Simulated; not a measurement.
RbLiMo₃O₁₀

Input

```
crystal:
  lattice:
    - [8.532, 0.0, 0.0]
    - [0.0, 7.552, 0.0]
    - [0.0, 0.0, 13.582]
  atoms:
    - { symbol: Rb, position: [0.39468, 0.75, 0.40239] }
    - { symbol: Rb, position: [0.10532, 0.25, 0.90239] }
    - { symbol: Rb, position: [0.89468, 0.75, 0.09761] }
    - { symbol: Rb, position: [0.60532, 0.25, 0.59761] }
    - { symbol: Li, position: [0.0514, 0.25, 0.1599] }
    - { symbol: Li, position: [0.4486, 0.75, 0.6599] }
    - { symbol: Li, position: [0.5514, 0.25, 0.3401] }
    - { symbol: Li, position: [0.9486, 0.75, 0.8401] }
    - { symbol: Mo, position: [0.17737, 0.25, 0.40474] }
    - { symbol: Mo, position: [0.32263, 0.75, 0.90474] }
    - { symbol: Mo, position: [0.67737, 0.25, 0.09526] }
    - { symbol: Mo, position: [0.82263, 0.75, 0.59526] }
    - { symbol: Mo, position: [0.86935, 0.99892, 0.39722] }
    - { symbol: Mo, position: [0.63065, 0.00108, 0.89722] }
    - { symbol: Mo, position: [0.36935, 0.50108, 0.10278] }
    - { symbol: Mo, position: [0.13065, 0.49892, 0.60278] }
    - { symbol: Mo, position: [0.13065, 0.00108, 0.60278] }
    - { symbol: Mo, position: [0.36935, 0.99892, 0.10278] }
    - { symbol: Mo, position: [0.63065, 0.49892, 0.89722] }
    - { symbol: Mo, position: [0.86935, 0.50108, 0.39722] }
    - { symbol: O, position: [0.1178, 0.0119, 0.43666] }
    - { symbol: O, position: [0.3822, 0.9881, 0.93666] }
    - { symbol: O, position: [0.6178, 0.4881, 0.06334] }
    - { symbol: O, position: [0.8822, 0.5119, 0.56334] }
    - { symbol: O, position: [0.8822, 0.9881, 0.56334] }
    - { symbol: O, position: [0.6178, 0.0119, 0.06334] }
    - { symbol: O, position: [0.3822, 0.5119, 0.93666] }
    - { symbol: O, position: [0.1178, 0.4881, 0.43666] }
    - { symbol: O, position: [0.9193, 0.25, 0.4114] }
    - { symbol: O, position: [0.5807, 0.75, 0.9114] }
    - { symbol: O, position: [0.4193, 0.25, 0.0886] }
    - { symbol: O, position: [0.0807, 0.75, 0.5886] }
    - { symbol: O, position: [0.8701, 0.75, 0.4325] }
    - { symbol: O, position: [0.6299, 0.25, 0.9325] }
    - { symbol: O, position: [0.3701, 0.75, 0.0675] }
    - { symbol: O, position: [0.1299, 0.25, 0.5675] }
    - { symbol: O, position: [0.3759, 0.25, 0.4282] }
    - { symbol: O, position: [0.1241, 0.75, 0.9282] }
    - { symbol: O, position: [0.8759, 0.25, 0.0718] }
    - { symbol: O, position: [0.6241, 0.75, 0.5718] }
    - { symbol: O, position: [0.1627, 0.25, 0.28] }
    - { symbol: O, position: [0.3373, 0.75, 0.78] }
    - { symbol: O, position: [0.6627, 0.25, 0.22] }
    - { symbol: O, position: [0.8373, 0.75, 0.72] }
    - { symbol: O, position: [0.6725, 0.0401, 0.404] }
    - { symbol: O, position: [0.8275, 0.9599, 0.904] }
    - { symbol: O, position: [0.1725, 0.4599, 0.096] }
    - { symbol: O, position: [0.3275, 0.5401, 0.596] }
    - { symbol: O, position: [0.3275, 0.9599, 0.596] }
    - { symbol: O, position: [0.1725, 0.0401, 0.096] }
    - { symbol: O, position: [0.8275, 0.5401, 0.904] }
    - { symbol: O, position: [0.6725, 0.4599, 0.404] }
    - { symbol: O, position: [0.9068, 0.9701, 0.276] }
    - { symbol: O, position: [0.5932, 0.0299, 0.776] }
    - { symbol: O, position: [0.4068, 0.5299, 0.224] }
    - { symbol: O, position: [0.0932, 0.4701, 0.724] }
    - { symbol: O, position: [0.0932, 0.0299, 0.724] }
    - { symbol: O, position: [0.4068, 0.9701, 0.224] }
    - { symbol: O, position: [0.5932, 0.4701, 0.776] }
    - { symbol: O, position: [0.9068, 0.5299, 0.276] }
kpoints:
  mp_grid: { grid: [3, 3, 2] }
scf:
  occupations: { method: fermi_dirac, width: 0.02 }
hamiltonian:
  xc: pbe
  pseudopotentials: { kind: paw }
output:
  forces: true
  stress: true
  populations: true
  efg:
    quadrupole_moments_barn: { Rb: 0.1335, Li: -0.0401, Mo: -0.022, O: -0.02558 }
    contact_densities: true
  write_density: true
  write_potential: true
  elf: true
  volumetric_format: npy
```

Launched as:

```sh
dft run input.yaml --threads 4 --pin off --max-ram 8192MiB --backend cpu --events-out ev --progress --plain --runs-dir out
```

Below, planes, directions and counts refer to the conventional cell (a = 8.53 Å, b = 7.55 Å, c = 13.58 Å, α = 90.00°, β = 90.00°, γ = 90.00°).

Space group Pnma; not relaxed (largest force 1.4 eV/Å); computed pressure about 7 GPa in this cell; computed without spin polarisation.

Computed with an electronic-structure code, DFT, PBE, plane-wave PAW, default files, scalar-relativistic.

What will maps of the valence pseudo-density and electron localisation function show?

Answer. Mo–O (1.70 Å): ρ at the midpoint is about 1.9 e/Å³; the ELF peaks at about 0.75 in the valence shell of O, 0.5 Å from its nucleus, and drops to about 0.35 between the two atoms.
Li–O (1.89 Å): ρ is about 0.41 e/Å³ halfway; the ELF peaks at about 0.90 in the valence shell of O, 0.7 Å from its nucleus, and falls to about 0 next to Li: a closed-shell, largely ionic contact.
Rb–O (3.02 Å): ρ at the midpoint is about 0.08 e/Å³; the ELF is about 0.05 at the midpoint (a largely ionic contact).

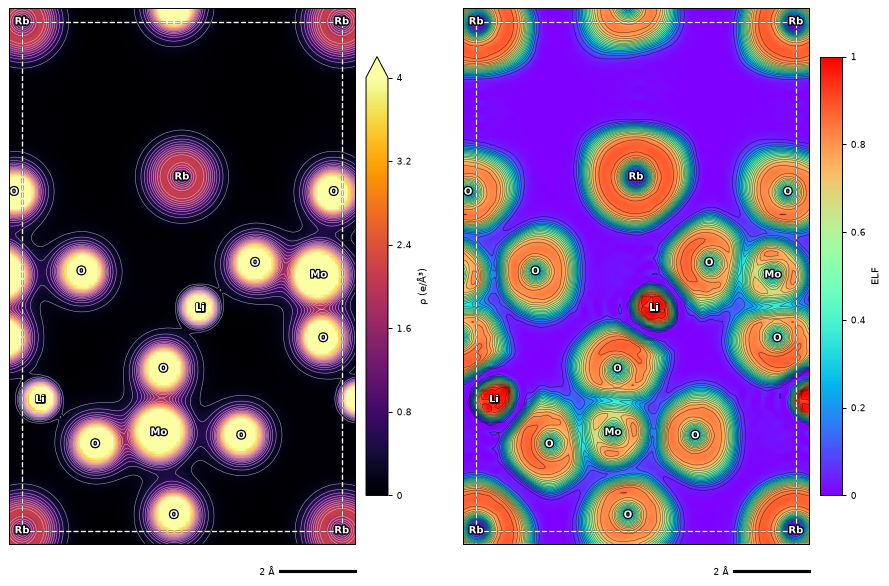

Computed valence pseudo-density and electron localisation function on the (010) plane of the conventional cell, in this order. 

The run behind this (60 atoms in its input) took 65 s (wall time) on 4 threads (processor not recorded). The program was a development build.
